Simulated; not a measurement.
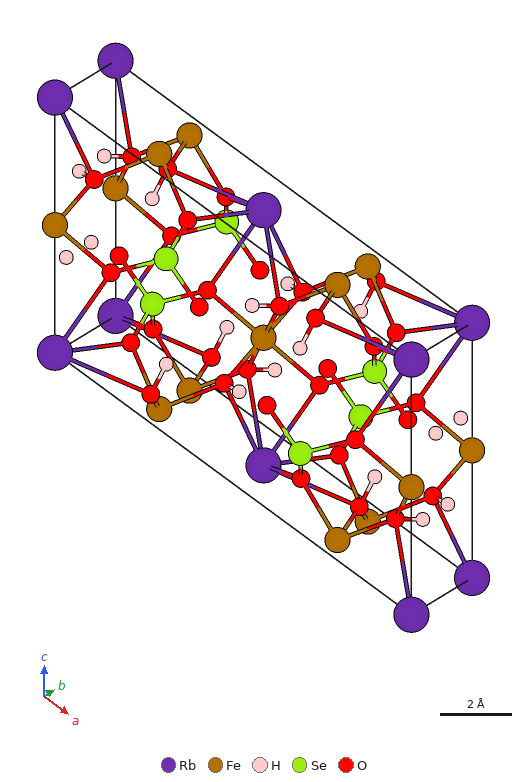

*The input geometry (ball-and-stick view of the cell 2 times as large as that of the calculation, set on its symmetry axes, seen slightly off an axis). An atom can appear more than once, as a periodic image.*

**Field-gradient calculation, with input and output: RbFe₃H₆Se₂O₁₄ (part 1 of 3)**

The run: field-gradient calculation of RbFe₃H₆Se₂O₁₄ (C2/m, 26 atoms in the cell). Method and program: DFT, PBE, plane-wave PAW, default files, scalar-relativistic, spin-polarised.

It belongs to a series of runs on one base structure; here: x stretched by -2 %. Figures and captions count atoms from 1; the log counts them from 0 in places.

Log:
```
Warning: where an SCF of this run starts from atoms to list the orders of its open shells, Fe (sites 1, 2, 3, from 0) starts with 4.00 μB on its 3d shell, in the place of the 5.00 μB that the deck gives it: its open shells can hold no more by Hund's first rule. To start from spheres of the given moment, type scf.initial_density.shell_occupations: []
Rb: output.efg is read without spin–orbit coupling, which moves field gradients at and beside such atoms by some per cent and up to a factor of two; PAW files take it under magnetization.noncollinear and magnetization.spin_orbit
Engine: dft, x86_64-unknown-linux-gnu
Pseudopotentials: kind: paw
Pseudopotential: Rb, paw, valence charge 9, recommended cutoff 420 eV (normal), Rb.paw
Pseudopotential: Fe, paw, valence charge 16, recommended cutoff 420 eV (normal), Fe.paw
Pseudopotential: H, paw, valence charge 1, recommended cutoff 420 eV (normal), H.paw
Pseudopotential: Se, paw, valence charge 16, recommended cutoff 420 eV (normal), Se.paw
Pseudopotential: O, paw, valence charge 6, recommended cutoff 420 eV (normal), O.paw
Functional definition: PBE
  parameter kappa = 0.804
  parameter beta = 0.06672455060314922
  exchange = pbe_x(kappa = kappa, mu = beta*pi^2/3)
  correlation = pbe_c(beta = beta)
Crystal: 26 atoms, lattice volume = 276.164 Å³
Basis set: ecut = 420 eV, 5383 PW (Γ), exchange–correlation on 100×100×100 points (8 copies of the dense FFT grid, shifted against one another)
Bands: 123, of which v1, the nominal top of the filled ones, is band 90 counted from 1 (89 counted from 0)
Symmetry: 4 space group operations
Space group: C2/m (ITA 12), of the structure as read, at distance tolerance 6.5e-5 Å
Magnetic group: BNS 12.58 (UNI 65), of the structure as read, at distance tolerance 6.5e-5 Å
k-points: 68 of 216
Non-local potential: Rb, projectors of the file, l = 0: 3, l = 1: 2, l = 2: 2
Non-local potential: Fe, projectors of the file, l = 0: 3, l = 1: 2, l = 2: 3, l = 3: 1
Non-local potential: H, projectors of the file, l = 0: 2, l = 1: 1
Non-local potential: Se, projectors of the file, l = 0: 2, l = 1: 2, l = 2: 3, l = 3: 1
Non-local potential: O, projectors of the file, l = 0: 2, l = 1: 2, l = 2: 1
PAW form: soft (Blöchl's): semilocal exchange-correlation on the pseudo side does not see the compensation charge
PAW one-centre angular grid: Rb, 110 points (default); XC on 64 Gauss nodes
PAW one-centre angular grid: Fe, 590 points (default); XC on 64 Gauss nodes
PAW one-centre angular grid: H, 110 points (default); XC on 64 Gauss nodes
PAW one-centre angular grid: Se, 590 points (default); XC on 64 Gauss nodes
PAW one-centre angular grid: O, 110 points (default); XC on 64 Gauss nodes
Initial density: superposition of atomic densities (chi_scale 0.1, normalization cell, long waves kept (reshape's long-wave potential 0.10 eV rms))
Starting moments: Σ|m| = 15 μB on 3 of 26 sites
Initial wavefunctions: pseudopotential atomic-orbital guess
Functional: x = pbe(κ = 0.804, μ = 0.2195149727645171), c = pbe(β = 0.06672455060314922)
SCF iter   1: F=—  HF=-35695.825707 eV  |F-HF|=—  |Δ(HF+E_count)|=         —  Δρ=1.81e-1 (↑1.00e-1 ↓1.81e-1)  dr2=3.39e2  dr2_m=8.64e0  M=6.796 μB ∫|m|=7.732 μB  β_m=0.30  ethr=3.10e-3  ⟨swp⟩=6.0  Hψ=65798  notcnv=0  defer=317
Mixer restart at iter 1: flushing history
preconditioner: auto → Kerker (q_TF=auto, 2.538 Å⁻¹)  [metal: Δε(μ)=0.001 eV  Ē_g=14.707 eV  σ=0.050 eV  W_gap=0.01  n_scr=64 (ndim 8)  ℏωp=25.8 eV  f_vac=0.029  D(μ)=25.85/eV (n_scr^D=330)]
spin=Collinear: Kerker preconditioning applied to the charge; magnetization (m = ρ↑ − ρ↓) channel mixes plain (no charge-response kernel on spin).
SCF iter   2: F=—  HF=-35691.104146 eV  |F-HF|=—  |Δ(HF+E_count)|=    4.72e0  Δρ=6.27e-2 (↑6.04e-2 ↓6.27e-2)  dr2=4.74e1  dr2_m=2.54e0  M=8.918 μB ∫|m|=9.143 μB  β_m=0.31  ethr=3.10e-3  ⟨swp⟩=3.6  Hψ=37450  notcnv=0  defer=3011
SCF iter   3: F=—  HF=-35684.247114 eV  |F-HF|=—  |Δ(HF+E_count)|=    6.86e0  Δρ=4.06e-2 (↑3.63e-2 ↓4.06e-2)  dr2=2.41e1  dr2_m=1.32e0  M=8.782 μB ∫|m|=9.062 μB  β_m=0.52  ethr=3.10e-3  ⟨swp⟩=2.7  Hψ=28490  notcnv=0  defer=3115
SCF iter   4: F=—  HF=-35679.210660 eV  |F-HF|=—  |Δ(HF+E_count)|=    5.04e0  Δρ=1.55e-2 (↑1.55e-2 ↓1.46e-2)  dr2=6.74e0  dr2_m=1.48e-1  M=9.254 μB ∫|m|=9.525 μB  β_m=0.62  ethr=3.10e-3  ⟨swp⟩=3.2  Hψ=28113  notcnv=0  defer=3039
SCF iter   5: F=—  HF=-35678.400593 eV  |F-HF|=—  |Δ(HF+E_count)|=   8.10e-1  Δρ=1.90e-2 (↑1.83e-2 ↓1.90e-2)  dr2=2.17e0  dr2_m=6.46e-1  M=10.192 μB ∫|m|=10.367 μB  β_m=0.81  ethr=3.10e-3  ⟨swp⟩=2.7  Hψ=19588  notcnv=0  defer=2950
SCF iter   6: F=—  HF=-35678.220518 eV  |F-HF|=—  |Δ(HF+E_count)|=   1.80e-1  Δρ=1.05e-2 (↑1.05e-2 ↓9.69e-3)  dr2=1.21e0  dr2_m=1.34e-1  M=10.570 μB ∫|m|=10.723 μB  β_m=0.90  ethr=1.21e-3  ⟨swp⟩=2.4  Hψ=22969  notcnv=0  defer=2872
SCF iter   7: F=—  HF=-35678.172109 eV  |F-HF|=—  |Δ(HF+E_count)|=   4.84e-2  Δρ=1.58e-2 (↑1.58e-2 ↓1.31e-2)  dr2=9.76e-1  dr2_m=2.55e-1  M=11.987 μB ∫|m|=12.057 μB  β_m=0.78  ethr=6.76e-4  ⟨swp⟩=3.0  Hψ=31536  notcnv=0  defer=2868
SCF iter   8: F=—  HF=-35678.077483 eV  |F-HF|=—  |Δ(HF+E_count)|=   9.46e-2  Δρ=1.06e-2 (↑1.06e-2 ↓9.95e-3)  dr2=3.37e-1  dr2_m=1.77e-1  M=12.531 μB ∫|m|=12.586 μB  β_m=0.87  ethr=5.45e-4  ⟨swp⟩=3.0  Hψ=33594  notcnv=0  defer=2842
SCF iter   9: F=—  HF=-35678.097505 eV  |F-HF|=—  |Δ(HF+E_count)|=   2.00e-2  Δρ=5.86e-3 (↑4.24e-3 ↓5.86e-3)  dr2=1.38e-1  dr2_m=3.09e-2  M=12.923 μB ∫|m|=12.979 μB  β_m=0.86  ethr=1.88e-4  ⟨swp⟩=2.1  Hψ=30464  notcnv=0  defer=2833
SCF iter  10: F=—  HF=-35678.079657 eV  |F-HF|=—  |Δ(HF+E_count)|=         —  Δρ=4.10e-3 (↑4.10e-3 ↓3.09e-3)  dr2=3.13e-2  dr2_m=2.49e-2  M=12.997 μB ∫|m|=13.056 μB  β_m=0.86  ethr=7.73e-5  ⟨swp⟩=2.0  Hψ=32592  notcnv=0  defer=2833
Mixer restart at iter 10: flushing history
SCF iter  11: F=—  HF=-35678.079401 eV  |F-HF|=—  |Δ(HF+E_count)|=   2.56e-4  Δρ=2.06e-3 (↑1.89e-3 ↓2.06e-3)  dr2=2.09e-2  dr2_m=2.73e-3  M=12.966 μB ∫|m|=13.024 μB  β_m=0.87  ethr=1.75e-5  ⟨swp⟩=2.0  Hψ=30697  notcnv=0  defer=2833
SCF iter  12: F=—  HF=-35678.080776 eV  |F-HF|=—  |Δ(HF+E_count)|=   1.38e-3  Δρ=1.71e-3 (↑1.70e-3 ↓1.71e-3)  dr2=2.44e-2  dr2_m=8.97e-4  M=12.960 μB ∫|m|=13.018 μB  β_m=0.72  ethr=1.17e-5  ⟨swp⟩=2.0  Hψ=30780  notcnv=0  defer=2833
SCF iter  13: F=—  HF=-35678.077362 eV  |F-HF|=—  |Δ(HF+E_count)|=   3.41e-3  Δρ=5.23e-4 (↑3.59e-4 ↓5.23e-4)  dr2=2.08e-3  dr2_m=9.28e-5  M=12.952 μB ∫|m|=13.010 μB  β_m=0.74  ethr=1.17e-5  ⟨swp⟩=2.0  Hψ=30670  notcnv=0  defer=2833
SCF iter  14: F=—  HF=-35678.077405 eV  |F-HF|=—  |Δ(HF+E_count)|=   4.34e-5  Δρ=2.75e-4 (↑2.05e-4 ↓2.75e-4)  dr2=8.51e-4  dr2_m=4.13e-5  M=12.949 μB ∫|m|=13.007 μB  β_m=0.84  ethr=1.16e-6  ⟨swp⟩=2.0  Hψ=29627  notcnv=0  defer=2833
SCF iter  15: F=—  HF=-35678.077280 eV  |F-HF|=—  |Δ(HF+E_count)|=   1.25e-4  Δρ=1.07e-4 (↑7.89e-5 ↓1.07e-4)  dr2=2.21e-4  dr2_m=6.31e-6  M=12.948 μB ∫|m|=13.006 μB  β_m=0.92  ethr=4.76e-7  ⟨swp⟩=2.0  Hψ=28962  notcnv=0  defer=2833
SCF iter  16: F=—  HF=-35678.077234 eV  |F-HF|=—  |Δ(HF+E_count)|=   4.63e-5  Δρ=1.20e-4 (↑5.65e-5 ↓1.20e-4)  dr2=1.10e-4  dr2_m=4.94e-6  M=12.948 μB ∫|m|=13.006 μB  β_m=0.96  ethr=1.23e-7  ⟨swp⟩=2.0  Hψ=23904  notcnv=0  defer=2833
SCF iter  17: F=—  HF=-35678.077225 eV  |F-HF|=—  |Δ(HF+E_count)|=   9.24e-6  Δρ=4.23e-5 (↑2.61e-5 ↓4.23e-5)  dr2=2.33e-5  dr2_m=6.86e-7  M=12.948 μB ∫|m|=13.006 μB  β_m=0.98  ethr=6.12e-8  ⟨swp⟩=2.2  Hψ=21805  notcnv=0  defer=2833
SCF iter  18: F=—  HF=-35678.077214 eV  |F-HF|=—  |Δ(HF+E_count)|=   1.06e-5  Δρ=3.62e-5 (↑1.71e-5 ↓3.62e-5)  dr2=8.32e-6  dr2_m=3.77e-7  M=12.948 μB ∫|m|=13.006 μB  β_m=0.99  ethr=1.30e-8  ⟨swp⟩=2.0  Hψ=25713  notcnv=0  defer=2833
SCF iter  19: F=—  HF=-35678.077214 eV  |F-HF|=—  |Δ(HF+E_count)|=   4.24e-7  Δρ=1.37e-5 (↑6.18e-6 ↓1.37e-5)  dr2=1.37e-6  dr2_m=6.69e-8  M=12.948 μB ∫|m|=13.006 μB  β_m=1.00  ethr=4.65e-9  ⟨swp⟩=2.0  Hψ=25592  notcnv=0  defer=2833
SCF iter  20: F=—  HF=-35678.077214 eV  |F-HF|=—  |Δ(HF+E_count)|=   8.33e-8  Δρ=5.66e-6 (↑3.34e-6 ↓5.66e-6)  dr2=2.15e-7  dr2_m=1.05e-8  M=12.948 μB ∫|m|=13.006 μB  β_m=0.86  ethr=7.64e-10  ⟨swp⟩=2.0  Hψ=28942  notcnv=0  defer=2833
SCF iter  21: F=—  HF=-35678.077214 eV  |F-HF|=—  |Δ(HF+E_count)|=   7.15e-8  Δρ=3.19e-6 (↑1.92e-6 ↓3.19e-6)  dr2=8.43e-8  dr2_m=2.69e-9  M=12.948 μB ∫|m|=13.006 μB  β_m=0.93  ethr=1.20e-10  ⟨swp⟩=2.1  Hψ=26786  notcnv=0  defer=2833
SCF iter  22: F=—  HF=-35678.077214 eV  |F-HF|=—  |Δ(HF+E_count)|=   2.28e-9  Δρ=1.50e-6 (↑1.17e-6 ↓1.50e-6)  dr2=1.66e-8  dr2_m=1.18e-9  M=12.948 μB ∫|m|=13.006 μB  β_m=0.89  ethr=4.71e-11  ⟨swp⟩=2.0  Hψ=29020  notcnv=0  defer=2833
SCF iter  23: F=—  HF=-35678.077214 eV  |F-HF|=—  |Δ(HF+E_count)|=  8.00e-11  Δρ=1.66e-6 (↑8.23e-7 ↓1.66e-6)  dr2=1.10e-8  dr2_m=1.24e-9  M=12.948 μB ∫|m|=13.006 μB  β_m=0.78  ethr=9.25e-12  ⟨swp⟩=2.0  Hψ=29212  notcnv=0  defer=2833
SCF iter  24: F=-35678.077214 eV  HF=-35678.077214 eV  |F-HF|=1.12e-8  |Δ(HF+E_count)|=  9.46e-11  Δρ=2.09e-6 (↑2.28e-7 ↓2.09e-6)  dr2=1.38e-8  dr2_m=2.91e-9  M=12.948 μB ∫|m|=13.006 μB  ethr=6.16e-12  ⟨swp⟩=15.2  Hψ=136305  notcnv=0
SCF 1 converged in 24 iterations: F = -35678.077214 eV  dr2 = 1.38e-8
  greatest PAW one-centre occupation: 1.003 electrons in one spin orbital (limit 2), on the Fe atom at site 2 (counted from 0), in its partial waves of l = 1
```

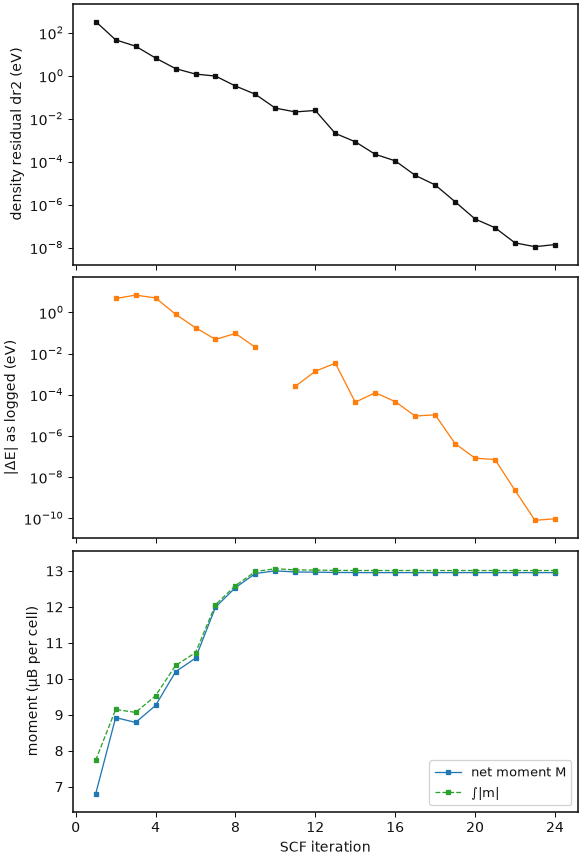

*Convergence of the self-consistent field: density residual dr2, size of the energy change and magnetic moment against the SCF iteration.*

The residual falls almost steadily, with no more than small rises. The net moment goes from 6.8 to 12.9 μB per cell.

```
WARN: an SCF from ferrimagnetic starting moments (0.00, -5.00, 5.00, 5.00, 0.00, 0.00, 0.00, 0.00, 0.00, 0.00, 0.00, 0.00, 0.00, 0.00, 0.00, 0.00, 0.00, 0.00, 0.00, 0.00, 0.00, 0.00, 0.00, 0.00, 0.00, 0.00 Bohr magnetons, atom by atom) was not made, by what the run has read of turns of its moments that order reads lower: the deck asks for what bars it, or types moments that do (magnetization.spin_polarized, in the input reference, names some of the keys), or the run goes by scf.lower_state_search: light, the default, which as a rule tries one only behind a close that has lost an order of both signs, or on which an open d or half-filled 4f shell of a PAW file has lost a moment that was set nearer to Hund's than to what is left; or, under a Hubbard U, one that names an f shell that the input leaves bare beside given moments, or a larger moment for a shell of low spin that is given one. standard, with a start from the atoms, tries one behind each close (in a relaxation, ahead of its steps or at their end). To set out from that order, type those moments (crystal.atoms[].spin; where shells were raised to Hund's moment, beside crystal.symmetry.detect: false) under scf.lower_state_search: light. The bands of the close that named these starting moments, or of the one ahead of a search that led to it (under cold or Methfessel-Paxton smearing those of the Gaussian ahead of it) read a cost of -150.39 meV for the turn to them, carried on from a small turn (-150.39 by the pairs of d shells alone)
SCF converged after 24 iterations
Magnetization: 12.9484 μB (95.9742 up, 83.0258 down)
Absolute magnetization: 13.0062 μB (∫|ρ↑−ρ↓|, with the PAW one-centre terms)
Spin contamination: 0.0719 ħ² per cell (⟨S²⟩ above its minimum at these occupations)
Per-site moments (μB) at R_I (Å): [(0.0027222602103445116, 1.1663237681217462), (3.4095360070622456, 0.8051749106276797), (3.409536007062245, 0.8051749106276797), (3.4316463740599583, 0.8111036909724454), (0.003672666603395532, 0.4076818923471939), (0.0033530064096642543, 0.4028497540462157), (0.0033530064096642304, 0.4028497540462157), (0.0033530064096642708, 0.4028497540462161), (0.0036726666033954723, 0.40768189234719415), (0.0033530064096642643, 0.4028497540462161), (0.007858806163302387, 0.6808296578132261), (0.007858806163302416, 0.6808296578132264), (0.04290872829913279, 0.6856456028527584), (0.04290872829913282, 0.6856456028527584), (0.07169909462858647, 0.6808296578132261), (0.07169909462858655, 0.6808296578132261), (0.0755917328804515, 0.6899411354601858), (0.07559173288045153, 0.6899411354601861), (0.07169909462858635, 0.6808296578132264), (0.07169909462858641, 0.6808296578132264), (0.06281681236516877, 0.4076818923471939), (0.061520533937103605, 0.4028497540462157), (0.061520533937103626, 0.4028497540462157), (0.06152053393710373, 0.4028497540462161), (0.06281681236516885, 0.40768189234719415), (0.06152053393710375, 0.4028497540462161)]
Free energy (F): -35678.077214 eV
Harris-Foulkes:  -35678.077214 eV  (|F-HF|=1.12e-8)
Internal energy: -35677.990215 eV  (E = F + TS)
E sigma→0 (E₀):  -35678.033714 eV
Entropy (-TS):   -0.086999 eV (-3.346 meV/atom)
Fermi energy:    6.420794 eV
--- Per-component energies (eV) ---
  E_band       = -2509.556006
  E_kinetic    = 3976.063816
  E_local      = -22677.463927  (includes V_loc(G=0)·N_el)
  E_nonlocal   = 366.306013
  E_hartree    = 9503.993722
  E_xc         = -1763.431355
  E_vxc        = -2155.611817  (∫ρ·V_xc dr)
  E_paw        = -12775.690762  (= ΣΔE_a)
  E_vpaw       = -1026.865694  (= ΣTr[D̂ρ^β])
  E_aug_tail   = 0.029662  (compensation charges beyond the density's cutoff)
  E_ewald      = -12307.797383
  E_smearing   = -0.086999  (= −TS)
  E_closure    = -0.000000  (closes the sum)
  Σ components = -35678.077214   (vs F -35678.077214, Δ=0.00e0)
--- Forces (eV/Å), atoms counted from 1 ---
  atom   1  Rb     0.00000000     0.00000000     0.00000000
  atom   2  Fe     0.00000000     0.00000000     0.00000000
  atom   3  Fe    -0.00000000     0.00000000     0.00000000
  atom   4  Fe     0.00000000     0.00000000     0.00000000
  atom   5  H      0.00000000     0.03494384    -0.02063603
  atom   6  H     -0.44028137    -0.20629581    -0.23285192
  atom   7  H      0.44028137    -0.20629581    -0.23285192
  atom   8  H      0.44028137     0.20629581     0.23285192
  atom   9  H      0.00000000    -0.03494384     0.02063603
  atom  10  H     -0.44028137     0.20629581     0.23285192
  atom  11  Se     0.00000000    -0.58583407     0.37267336
  atom  12  Se     0.00000000     0.58583407    -0.37267336
  atom  13  O      0.00000000    -0.04200930     0.05059897
  atom  14  O      0.00000000     0.04200930    -0.05059897
  atom  15  O      0.57594888     0.26903403    -0.14651219
  atom  16  O     -0.57594888     0.26903403    -0.14651219
  atom  17  O      0.00000000     0.00312999     0.07221514
  atom  18  O      0.00000000    -0.00312999    -0.07221514
  atom  19  O      0.57594888    -0.26903403     0.14651219
  atom  20  O     -0.57594888    -0.26903403     0.14651219
  atom  21  O      0.00000000     0.11319891    -0.08171906
  atom  22  O      0.32787000     0.21511904     0.21530720
  atom  23  O     -0.32787000     0.21511904     0.21530720
  atom  24  O     -0.32787000    -0.21511904    -0.21530720
  atom  25  O      0.00000000    -0.11319891     0.08171906
  atom  26  O      0.32787000    -0.21511904    -0.21530720
  max |Σ_I F_I| component: 1.39e-16 eV/Å
```

Timing: the run behind this (26 atoms in its input) took 15 min of wall time on 2 threads of Intel Xeon at 2.5 GHz (Skylake/Cascade Lake), with a peak memory of 3 GiB. Command: `dft run input.yaml --threads 2 --pin off --max-ram 5120MiB --backend cpu --events-out ev --progress --plain --runs-dir out`. The host was shared, so the time is rough. The program was a development build.
